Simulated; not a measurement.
# Where the states of Mg₂Al₂Se₅ lie

Mg₂Al₂Se₅ in the trigonal space group P3̄m1; a = 3.887 Å and c = 16.336 Å. An LDA calculation by the program (a plane-wave cutoff of 420 eV and 12 × 12 × 2 k-points); the density of states was taken on 12 × 12 × 4 k-points. Zero is the top of the valence band. Much of the empty weight without a curve is what the projection leaves unassigned; the run counts them as Mg 3p, though other empty shells have a part in them.

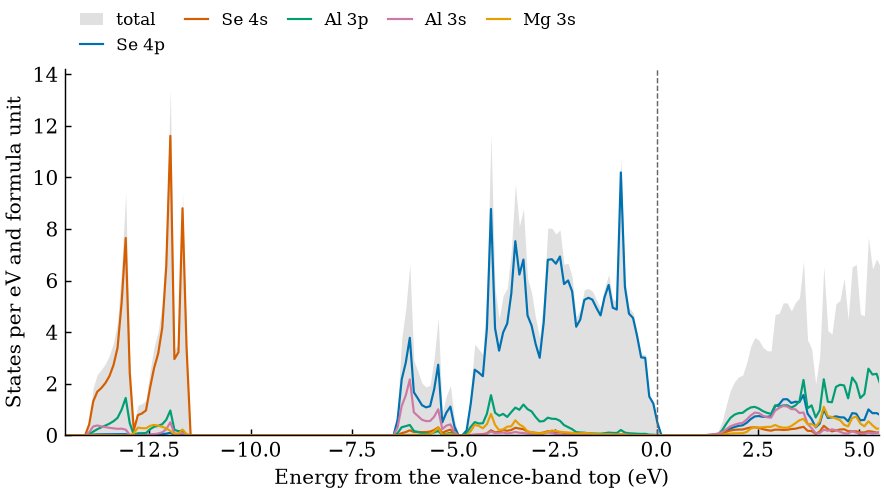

The uppermost 1 eV of the filled states is almost purely Se 4p (95 %). The gap is 1.0 eV wide. The highest peak of filled states in the plot, at about −12.0 eV, is mostly Se 4s (87 %). Two groups of filled states stand apart in the plot, 5.2 eV from each other: 30 electrons per formula unit between −6.4 and 0.0 eV (Se 4p leads) and 10 electrons per formula unit between −14.0 and −11.6 eV (Se 4s leads).

LDA as a rule gives too small a gap. The run says nothing on whether this crystal structure is the stable one.

Cost of the run (SCF, fields at the nuclei and DOS, LDA, Mg2Al2Se5, 9 atoms, k-mesh 12×12×2, cutoff 420 eV, dense mesh 12×12×4): 39 s of wall time on 2 threads of Arm Neoverse V1, shared host.
